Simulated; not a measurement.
## Run report: SiH₄, geometry relaxation

The run: geometry relaxation of SiH₄. Method and program: RKS PBE0-D4/def2-TZVP.

Figures and captions count atoms from 1; the log counts them from 0 in places.

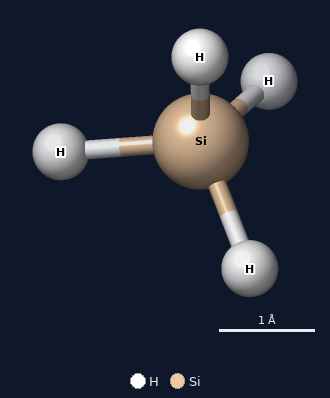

Fig. 1: The input geometry (ball-and-stick view, seen at a tilt). Bond lengths as drawn: H–Si 1.48 to 1.52 Å.

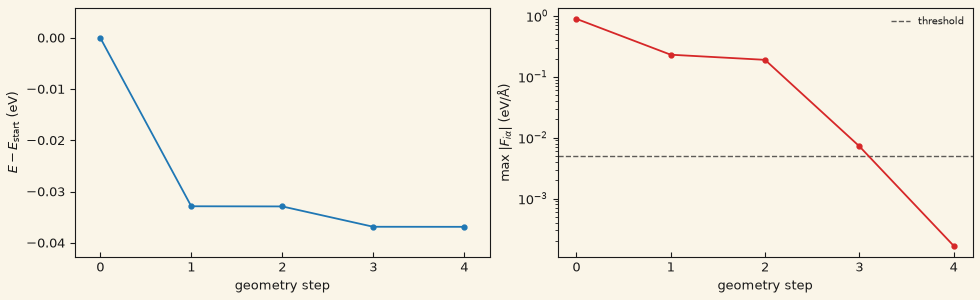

Fig. 2: Progress of the relaxation, step by step (the first geometry is step 0 here and step 1 in the log).

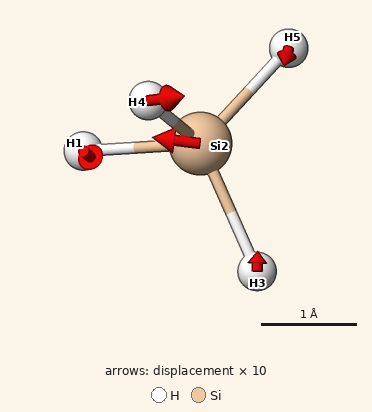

Fig. 3: The starting structure with the displacements as red arrows, magnified 10 times (ball-and-stick view, seen at a tilt). The two geometries are laid on each other by the best rigid fit. Si2 moves most after the best rigid fit: 0.052 Å. By element the largest moves are Si 0.052 Å, H 0.051 Å. Among the contacts that change: H1–Si2 1.516 → 1.485 Å, Si2–H3 1.477 → 1.485 Å. Among the angles that change: H1–Si2–H4 102.9° → 109.5°, H3–Si2–H5 113.4° → 109.5°. After 4 geometry steps the energy has fallen by 0.037 eV. Largest force component: 0.9 eV/Å at the start, 0.00017 eV/Å at the end. (Atoms are counted from 1 in the order of the input.)

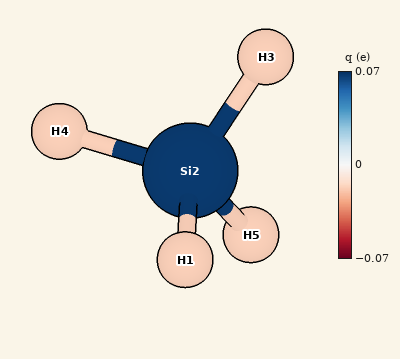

Fig. 4: Mulliken charges, as the colour of each atom (ball-and-stick view, seen at a tilt; atoms are numbered from 1 in the order of the input; Mulliken charges depend strongly on the basis). By element: H −0.02 and Si +0.07 e.

The input that produced these results follows, with the program's output.

**The input**
```yaml
crystal:
  periodic: [false, false, false]
  atoms:
    - {symbol: H, position_ang: [0.783925, 1.158455, -0.485345]}
    - {symbol: Si, position_ang: [0.488137, 1.297106, -1.965313]}
    - {symbol: H, position_ang: [-0.115605, 0.043568, -2.460212]}
    - {symbol: H, position_ang: [1.836008, 1.500644, -2.554334]}
    - {symbol: H, position_ang: [-0.364958, 2.483228, -2.180147]}
basis:
  gaussian: {orbitals: def2-TZVP}
hamiltonian: {xc: pbe0, dispersion: d4}
relax: {f_tol: 0.005, max_steps: 200}
```

Launched with:
```bash
dft run in.yaml --threads 8 --pin off --events-out ev --progress --plain --max-ram 19148MiB
```

**The program's output**
```
Functional definition: PBE0
  name "PBE0"
  cite "Adamo & Barone, J. Chem. Phys. 110, 6158 (1999) doi:10.1063/1.478522"
  cite "Perdew, Burke & Ernzerhof, Phys. Rev. Lett. 77, 3865 (1996) doi:10.1103/PhysRevLett.77.3865"
  parent pbe
  parameter a = 0.25
  parameter kappa = 0.804
  parameter beta = 0.06672455060314922
  exchange = (1 - a)*pbe_x(kappa = kappa, mu = beta*pi^2/3) + a*exact_x
  correlation = pbe_c(beta = beta)
444 factors; their error is unknown
mean field evaluation 1: about -7938.7500 eV, gradient 8.5e0 eV
mean field evaluation 2: about -7938.9709 eV, gradient 3.9e0 eV
mean field evaluation 4: about -7939.0160 eV, gradient 8.5e-2 eV
mean field evaluation 8: about -7939.0485 eV, gradient 1.9e-3 eV
mean field -7939.04849345 eV, -291.7546508539 hartree, gradient 2.5e-5 eV, S^2 0.000000; 0 other end points of the search recorded, 0 dependent functions left out
the calculation of the forces begins
reference -7939.04851932 eV, -291.7546518047 hartree; 9, 9 occupied and 52, 52 virtual orbitals, 444 factors
relax step   1: F+E_penalty+E_count = -7939.08308959 eV  Δ(F+E_penalty+E_count) = +0.000e0 eV  max|allowed force component| = 8.965e-1 eV/Å  Δτ_max = 0.0000 Å  (18 SCF iters, accepted)
these checks for a lower state are left out or cut short: starts, cluster_reference, orbital_swaps, neighbouring_geometries, increment
444 factors; their error is unknown
mean field evaluation 16: about -7939.0814 eV, gradient 4.6e-5 eV
mean field -7939.08138004 eV, -291.7558594137 hartree, gradient 4.6e-5 eV, S^2 0.000000; 0 other end points of the search recorded, 0 dependent functions left out
the calculation of the forces begins
reference -7939.08140572 eV, -291.7558603574 hartree; 9, 9 occupied and 52, 52 virtual orbitals, 444 factors
relax step   2: F+E_penalty+E_count = -7939.11596746 eV  Δ(F+E_penalty+E_count) = -3.288e-2 eV  max|allowed force component| = 2.309e-1 eV/Å  Δτ_max = 0.0740 Å  (19 SCF iters, accepted)
these checks for a lower state are left out or cut short: starts, cluster_reference, orbital_swaps, neighbouring_geometries, increment
444 factors; their error is unknown
mean field -7939.08142961 eV, -291.7558612355 hartree, gradient 3.5e-5 eV, S^2 0.000000; 0 other end points of the search recorded, 0 dependent functions left out
the calculation of the forces begins
reference -7939.08145525 eV, -291.7558621777 hartree; 9, 9 occupied and 52, 52 virtual orbitals, 444 factors
relax step   3: F+E_penalty+E_count = -7939.11599786 eV  Δ(F+E_penalty+E_count) = -3.040e-5 eV  max|allowed force component| = 1.901e-1 eV/Å  Δτ_max = 0.0239 Å  (20 SCF iters, accepted)
these checks for a lower state are left out or cut short: starts, cluster_reference, orbital_swaps, neighbouring_geometries, increment
444 factors; their error is unknown
mean field -7939.08538547 eV, -291.7560066107 hartree, gradient 3.7e-5 eV, S^2 0.000000; 0 other end points of the search recorded, 0 dependent functions left out
the calculation of the forces begins
reference -7939.08541115 eV, -291.7560075544 hartree; 9, 9 occupied and 52, 52 virtual orbitals, 444 factors
relax step   4: F+E_penalty+E_count = -7939.11996639 eV  Δ(F+E_penalty+E_count) = -3.969e-3 eV  max|allowed force component| = 7.239e-3 eV/Å  Δτ_max = 0.0129 Å  (20 SCF iters, accepted)
these checks for a lower state are left out or cut short: starts, cluster_reference, orbital_swaps, neighbouring_geometries, increment
444 factors; their error is unknown
mean field -7939.08539768 eV, -291.7560070595 hartree, gradient 5.3e-5 eV, S^2 0.000000; 0 other end points of the search recorded, 0 dependent functions left out
the calculation of the forces begins
reference -7939.08542337 eV, -291.7560080033 hartree; 9, 9 occupied and 52, 52 virtual orbitals, 444 factors
relax step   5: F+E_penalty+E_count = -7939.11997911 eV  Δ(F+E_penalty+E_count) = -1.271e-5 eV  max|allowed force component| = 1.684e-4 eV/Å  Δτ_max = 0.0012 Å  (15 SCF iters, accepted)
444 factors; their error is unknown
mean field evaluation 32: about -7939.0854 eV, gradient 5.3e-5 eV
mean field -7939.08539768 eV, -291.7560070595 hartree, gradient 5.3e-5 eV, S^2 0.000000; 1 other end points of the search recorded, 0 dependent functions left out
the calculation of the forces begins
reference -7939.08542337 eV, -291.7560080033 hartree; 9, 9 occupied and 52, 52 virtual orbitals, 444 factors
Total energy: -7939.12000479 eV, -291.7572788472 hartree
Atom 0 at     0.742980     1.151666    -0.467511 Å, force     0.000168     0.000026    -0.000064 eV/Å
Atom 1 at     0.525515     1.296602    -1.929069 Å, force    -0.000104    -0.000012     0.000006 eV/Å
Atom 2 at    -0.113740     0.065654    -2.458748 Å, force    -0.000029    -0.000002    -0.000053 eV/Å
Atom 3 at     1.830530     1.506781    -2.605246 Å, force    -0.000004    -0.000020     0.000160 eV/Å
Atom 4 at    -0.357779     2.462297    -2.184777 Å, force    -0.000032     0.000008    -0.000050 eV/Å
Dipole moment:     0.000014     0.000002     0.000001 e Å
```

**Trajectory as extended XYZ (Å, eV, eV/Å), 5 frames, from step=1 to step=5**
```
5
Properties=species:S:1:pos:R:3:forces:R:3 step=1 energy=-7939.08309
H     0.7839    1.1585   -0.4853   -0.3050   0.0145  -0.4138
Si    0.4881    1.2971   -1.9653    0.6492  -0.0383   0.8965
H    -0.1156    0.0436   -2.4602   -0.1243  -0.0240  -0.1130
H     1.8360    1.5006   -2.5543   -0.0939   0.0234  -0.2584
H    -0.3650    2.4832   -2.1801   -0.1260   0.0243  -0.1113
5
Properties=species:S:1:pos:R:3:forces:R:3 step=2 energy=-7939.11597
H     0.7284    1.1479   -0.4484    0.0422   0.0312  -0.2309
Si    0.5325    1.2968   -1.9250    0.0507  -0.0061   0.0994
H    -0.1104    0.0721   -2.4583   -0.0105  -0.0498  -0.0042
H     1.8302    1.5094   -2.6276   -0.0617  -0.0215   0.1280
H    -0.3531    2.4567   -2.1860   -0.0207   0.0462   0.0077
5
Properties=species:S:1:pos:R:3:forces:R:3 step=3 energy=-7939.11600
H     0.7358    1.1513   -0.4709    0.0448  -0.0078   0.1100
Si    0.5282    1.2967   -1.9275    0.0240  -0.0024   0.0426
H    -0.1078    0.0771   -2.4547   -0.0933  -0.1902  -0.0754
H     1.8208    1.5063   -2.6089    0.1557   0.0207  -0.0445
H    -0.3495    2.4517   -2.1834   -0.1312   0.1796  -0.0327
5
Properties=species:S:1:pos:R:3:forces:R:3 step=4 energy=-7939.11997
H     0.7418    1.1515   -0.4674    0.0054   0.0005   0.0012
Si    0.5259    1.2966   -1.9291    0.0008  -0.0004   0.0043
H    -0.1131    0.0659   -2.4582   -0.0046  -0.0072  -0.0047
H     1.8302    1.5069   -2.6062    0.0045   0.0002   0.0023
H    -0.3571    2.4620   -2.1843   -0.0061   0.0070  -0.0030
5
Properties=species:S:1:pos:R:3:forces:R:3 step=5 energy=-7939.11998
H     0.7430    1.1517   -0.4675    0.0002   0.0000  -0.0001
Si    0.5255    1.2966   -1.9291   -0.0001   0.0000   0.0000
H    -0.1137    0.0657   -2.4587    0.0000   0.0000  -0.0001
H     1.8305    1.5068   -2.6052    0.0000   0.0000   0.0002
H    -0.3578    2.4623   -2.1848    0.0000   0.0000  -0.0001
```

**Key numbers**

```csv
quantity,value
outcome,converged
total energy,−7939.1200 eV
mean-field energy,−7939.0854 eV
dispersion energy,−0.0346 eV
SCF solution under orbital rotations,stable
largest force (length of the vector) at the end,under 0.001 eV/Å
dipole moment,0.00 D
hardware,"8 threads of Arm Neoverse V1, 23 GiB of memory available, shared host"
wall time,0.9 s (CPU time 4.6 s)
peak memory,0.57 GiB
```
